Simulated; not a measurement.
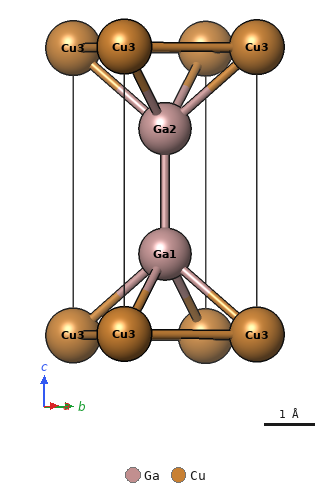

Fig. 1: The structure as given in the input (ball-and-stick view of the cell of the calculation, seen at an oblique angle; atoms are numbered from 1 in the order of the input). An atom can appear more than once, as a periodic image. Near neighbours in the periodic cell (some may lie outside the picture): Ga has 4 Cu at 2.59 Å and 1 Ga at 2.52 Å; Cu has 4 Cu at 2.85 Å and 8 Ga at 2.59 Å.

Ga2Cu: single-point calculation

The run: single-point calculation of Ga2Cu (P4/mmm, 3 atoms in the cell). Method and program: DFT, r2SCAN, plane waves, PAW, no spin polarisation.

The structure derives from an entry of the Crystallography Open Database. Figures and captions count atoms from 1; the log counts them from 0 in places.

## The input
```yaml
crystal:
  lattice:
    - [2.8483814097, 0.0, 0.0]
    - [0.0, 2.8483814097, 0.0]
    - [0.0, 0.0, 5.7638857873]
  atoms:
    - { symbol: Ga, position: [0.5, 0.5, 0.2817219916] }
    - { symbol: Ga, position: [0.5, 0.5, 0.7182780084] }
    - { symbol: Cu, position: [0.0, 0.0, 0.0] }
basis:
  ecutwfc: 500
  ecutrho_ratio: 4
  precision: f64
kpoints:
  mp_grid: { grid: [12, 12, 6] }
hamiltonian:
  xc: r2scan
scf:
  occupations: { method: gaussian, width: 0.05 }
  eigensolver: { kind: davidson }
  convergence: { dr2_threshold: 1.0e-09 }
  mixing: { algorithm: msr1, beta: 0.05, ndim: 8 }
output:
  forces: true
  stress: true
```

Machine: 4 threads of Arm Neoverse V1, 24 GiB of memory available, shared host.

Command:
```bash
dft run input.yaml --threads 4 --pin off --max-ram 9216MiB --backend cpu --events-out ev --progress --plain --runs-dir out
```

## What the program printed
```
Warning: output.stress: scf.convergence.dr2_threshold = 1e-9 eV is looser than the 3e-10 eV advised for a printed stress (1e-10 eV for each atom of the cell: 3). What an SCF threshold leaves in a stress goes as its square root, and in the free energy as the threshold itself, and one threshold admits the most on a small cell: of the crystals measured, under no hybrid functional and no lock of the moments, on runs that ended without the residual-converged pass, on stresses that held no estimate of that error, the worst erred by over 100 MPa in a component at 1e-7 eV an atom and by under 5 at 1e-10. Set scf.convergence.dr2_threshold to 3e-10 eV or tighter. The threshold is an SCF's pass mark: one that does not reach it within its budget of iterations ends unconverged, or closes short of it on a stop that the run arms, and scf.convergence.dr2_threshold's page says what that costs each kind of run
Engine: dft, aarch64-unknown-linux-gnu
Pseudopotentials: kind: paw
Pseudopotential: Ga, paw, valence charge 13, recommended cutoff 500 eV (meta_gga), Ga.paw
Pseudopotential: Cu, paw, valence charge 19, recommended cutoff 500 eV (meta_gga), Cu.paw
Functional definition: r2SCAN
  parameter k0 = 0.174
  parameter k1 = 0.065
  parameter a1 = 4.9479
  exchange = r2scan_x(k0 = k0, k1 = k1, a1 = a1)
  correlation = r2scan_c
Crystal: 3 atoms, lattice volume = 46.764 Å³
Basis set: ecut = 500 eV, 1189 PW (Γ), exchange–correlation on 96×96×180 points (64 copies of the dense FFT grid, shifted against one another)
Bands: 27, of which v1, the nominal top of the filled ones, is band 23 counted from 1 (22 counted from 0)
Symmetry: 16 space group operations
Space group: P4/mmm (ITA 123), of the structure as read, at distance tolerance 3.6e-5 Å
k-points: 112 of 864
Non-local potential: Ga, projectors of the file, l = 0: 2, l = 1: 2, l = 2: 3, l = 3: 1
Non-local potential: Cu, projectors of the file, l = 0: 3, l = 1: 2, l = 2: 3, l = 3: 1
PAW form: soft (Blöchl's): semilocal exchange-correlation on the pseudo side does not see the compensation charge
PAW frozen core: Ga, regenerated for the run's functional (the file was generated under x = pbe(κ = 0.804, μ = 0.2195149727645171), c = pbe(β = 0.06672455060314922))
PAW frozen core: Cu, regenerated for the run's functional (the file was generated under x = pbe(κ = 0.804, μ = 0.2195149727645171), c = pbe(β = 0.06672455060314922))
PAW one-centre angular grid: Ga, 590 points (default); XC on 160 Gauss nodes
PAW one-centre angular grid: Cu, 590 points (default); XC on 160 Gauss nodes
Initial density: superposition of atomic densities (neutral atoms: chi_scale 0, normalization atom), corrected by the library's trained network
Initial wavefunctions: pseudopotential atomic-orbital guess
Functional: x = r2scan, c = r2scan; τ floored in thin density (d = 2e-4 eV/Å³)
SCF iter   1: F=—  HF=-14212.017384 eV  |F-HF|=—  |Δ(HF+E_count)|=         —  Δρ=2.32e-2  dr2=1.47e-1  dr2_τ=3.02e-3  ethr=1.77e-3  ⟨swp⟩=6.2  Hψ=12482  notcnv=0
preconditioner: auto → LDOS  [metal: Δε(μ)=0.023 eV  Ē_g=15.181 eV  σ=0.050 eV  W_gap=0.25  n_scr=16 (ndim 8)  ℏωp=33.0 eV  f_vac=0.012  D(μ)=0.47/eV (n_scr^D=2)  β=0.05 kept]
SCF iter   2: F=—  HF=-14212.028362 eV  |F-HF|=—  |Δ(HF+E_count)|=   1.10e-2  Δρ=2.02e-2  dr2=1.14e-1  dr2_τ=1.47e-3  ethr=3.26e-4  ⟨swp⟩=2.7  Hψ=6133  notcnv=0  defer=15
iter 3 solved again at ethr=1.02e-5 eV; its pass at ethr=2.53e-4 eV (dr2=4.60e-3 eV) is discarded
SCF iter   3: F=—  HF=-14212.010263 eV  |F-HF|=—  |Δ(HF+E_count)|=   1.81e-2  Δρ=3.74e-3  dr2=2.62e-3  dr2_τ=9.14e-5  ethr=1.02e-5  ⟨swp⟩=4.1  Hψ=15453  notcnv=0  defer=6
eigensolver tolerance schedule: the retry pair's looser diagonalisation over-reported the residual by 0.75 of it (diagonalisation noise at 0.81 of the residual, at the tolerance the schedule requests for it); recorded, not acted on — ethr = c·dr2/N_el stays at c = 1.0e-1
SCF iter   4: F=—  HF=-14212.010958 eV  |F-HF|=—  |Δ(HF+E_count)|=   6.94e-4  Δρ=1.99e-3  dr2=6.89e-4  dr2_τ=2.25e-5  ethr=5.83e-6  ⟨swp⟩=2.7  Hψ=5695  notcnv=0  defer=6
SCF iter   5: F=—  HF=-14212.011429 eV  |F-HF|=—  |Δ(HF+E_count)|=   4.72e-4  Δρ=5.99e-4  dr2=1.50e-4  dr2_τ=1.09e-6  ethr=1.53e-6  ⟨swp⟩=3.3  Hψ=6583  notcnv=0  defer=6
SCF iter   6: F=—  HF=-14212.011422 eV  |F-HF|=—  |Δ(HF+E_count)|=   7.48e-6  Δρ=2.34e-4  dr2=2.52e-5  dr2_τ=1.92e-7  ethr=3.33e-7  ⟨swp⟩=2.7  Hψ=5750  notcnv=0  defer=2
SCF iter   7: F=—  HF=-14212.011423 eV  |F-HF|=—  |Δ(HF+E_count)|=   8.76e-7  Δρ=7.68e-5  dr2=1.71e-6  dr2_τ=4.71e-8  ethr=5.61e-8  ⟨swp⟩=3.9  Hψ=7211  notcnv=0
SCF iter   8: F=—  HF=-14212.011422 eV  |F-HF|=—  |Δ(HF+E_count)|=   6.07e-7  Δρ=1.83e-5  dr2=9.70e-8  dr2_τ=1.60e-9  ethr=3.81e-9  ⟨swp⟩=4.0  Hψ=9407  notcnv=0
SCF iter   9: F=—  HF=-14212.011422 eV  |F-HF|=—  |Δ(HF+E_count)|=   4.16e-9  Δρ=6.38e-6  dr2=1.42e-8  dr2_τ=2.86e-10  ethr=2.16e-10  ⟨swp⟩=3.1  Hψ=7656  notcnv=0
SCF iter  10: F=—  HF=-14212.011422 eV  |F-HF|=—  |Δ(HF+E_count)|=   2.07e-8  Δρ=2.10e-6  dr2=1.27e-9  dr2_τ=1.33e-11  ethr=3.15e-11  ⟨swp⟩=4.0  Hψ=7861  notcnv=0
SCF iter  11: F=-14212.011422 eV  HF=-14212.011422 eV  |F-HF|=1.64e-11  |Δ(HF+E_count)|=  1.46e-10  Δρ=1.85e-7  dr2=7.99e-12  dr2_τ=4.75e-13  ethr=2.82e-12  ⟨swp⟩=4.0  Hψ=6873  notcnv=0
SCF 1 converged in 11 iterations: F = -14212.011422 eV  dr2 = 7.99e-12
  Residual-converged pass: ⟨swp⟩=3.1  Hψ=7304  notcnv=0  max |occ|·‖R‖ = 6.6e-7 eV (tolerance 6.7e-7 eV)  dr2=1.82e-11  dr2_τ=7.72e-13  dr2_onsite=7.92e-11  max |Δocc| = 4.1e-8
  greatest PAW one-centre occupation: 1.000 electrons in one spin orbital (limit 2), on the Cu atom at site 2 (counted from 0), in its partial waves of l = 0
```

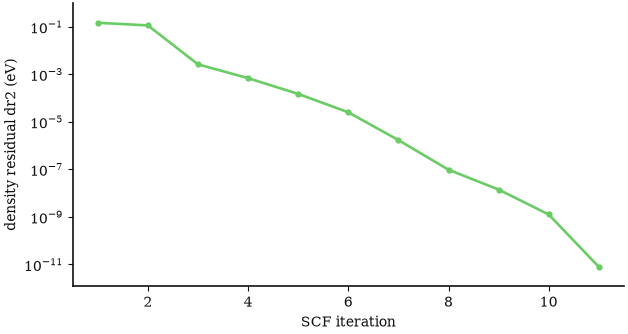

Fig. 2: Convergence of the self-consistent field: density residual dr2 against the SCF iteration. The residual falls at every step.

```
SCF converged after 11 iterations
Free energy (F): -14212.011422 eV
Harris-Foulkes:  -14212.011422 eV  (|F-HF|=1.64e-11)
Internal energy: -14212.010940 eV  (E = F + TS)
E sigma→0 (E₀):  -14212.011181 eV
Entropy (-TS):   -0.000482 eV (-0.161 meV/atom)
Fermi energy:    12.259628 eV
--- Per-component energies (eV) ---
  E_band       = -508.521627
  E_kinetic    = 529.382191
  E_local      = -8752.704729  (includes V_loc(G=0)·N_el)
  E_nonlocal   = 1245.707494
  E_hartree    = 4016.513735
  E_xc         = -208.914854
  E_vxc        = -244.739824  (∫ρ·V_xc dr)
  E_paw        = -5682.252331  (= ΣΔE_a)
  E_vpaw       = -1334.786393  (= ΣTr[D̂ρ^β])
  E_aug_tail   = 0.000054  (compensation charges beyond the density's cutoff)
  E_vtau       = 15.592249  (kinetic-family band-sum trace: ∫τ·v_τ [+ j·A + Jᵃ·Aᵃ] dr)
  E_ewald      = -5358.135252
  E_core_change = -1.607248  (= ΣΔE_core)
  E_smearing   = -0.000482  (= −TS)
  E_closure    = 0.000000  (closes the sum)
  Σ components = -14212.011422   (vs F -14212.011422, Δ=0.00e0)
--- Forces (eV/Å), atoms counted from 1 ---
  atom   1  Ga    -0.00000000     0.00000000     0.00079021
  atom   2  Ga     0.00000000     0.00000000    -0.00079021
  atom   3  Cu    -0.00000000     0.00000000     0.00000000
  max |Σ_I F_I| component: 1.08e-19 eV/Å
--- Stress (GPa, compression-positive) ---
       -2.547906      -0.000000       0.000000
       -0.000000      -2.547906      -0.000000
        0.000000      -0.000000      -2.545469
  P = ⅓ Tr σ = -2.5471 GPa (-25.471 kbar)
```

## Summary

```json
{"quantity": "outcome", "value": "converged"}
{"quantity": "space group (tolerance 0.01 Å)", "value": "P4/mmm (123)"}
{"quantity": "electrons treated", "value": "45"}
{"quantity": "free energy", "value": "−14212.0114 eV"}
{"quantity": "Fermi energy", "value": "12.260 eV"}
{"quantity": "pressure", "value": "−2.55 GPa"}
{"quantity": "largest force (length of the vector)", "value": "0.001 eV/Å"}
{"quantity": "wall time", "value": "10 s (CPU time 38 s)"}
{"quantity": "peak memory", "value": "0.53 GiB"}
```

## Remarks

Settings chosen away from the usual ones: scf.eigensolver.kind = "davidson", basis.precision = "f64", scf.convergence.dr2_threshold = 1e-09, scf.mixing.algorithm = "msr1", scf.mixing.beta = 0.05, scf.mixing.ndim = 8. The program warns: the SCF threshold is looser than advised for the printed stress.
